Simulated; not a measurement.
# LaCo₂As₂: which moments are parallel?

LaCo₂As₂, tetragonal, space group I4/mmm (No. 139). Collinear spins, PBEsol. Red arrows stand for moments up, blue ones for moments down; the arrows' direction in space is only a way to draw them. Other atoms are drawn small. Thin lines mark a cell that repeats in the calculation.

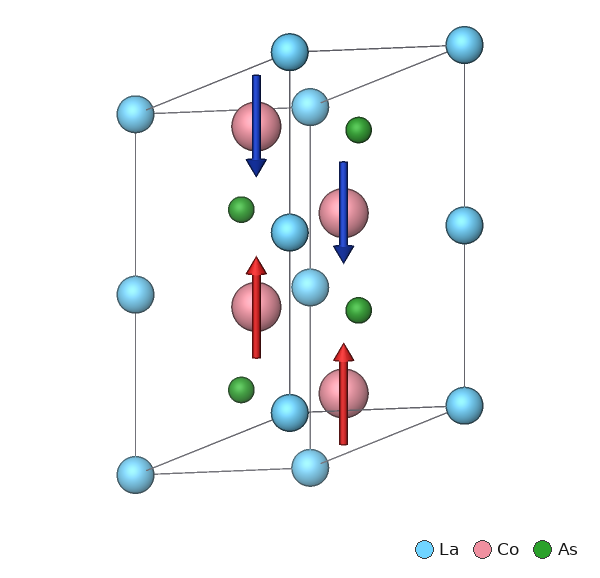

The Co atoms carry 0.46 μB each, as the program attributes them to the atoms. Counted once each, as many moments point up as down, so the order is antiferromagnetic. Seen from any one Co atom, of the 4 Co at 2.86 Å, 2 are parallel and 2 antiparallel; of the 4 Co at 4.04 Å, 2 are parallel and 2 antiparallel; of the 2 Co at 5.26 Å, 1 is parallel and 1 antiparallel. One run doesn't tell whether another order has a lower energy.

Cost of the run (SCF, PBEsol, spin-polarised, LaCo2As2, 10 atoms, k-mesh 14×7×14, cutoff 420 eV): 4.4 min of wall time on 4 threads of Arm Neoverse V1, shared host.
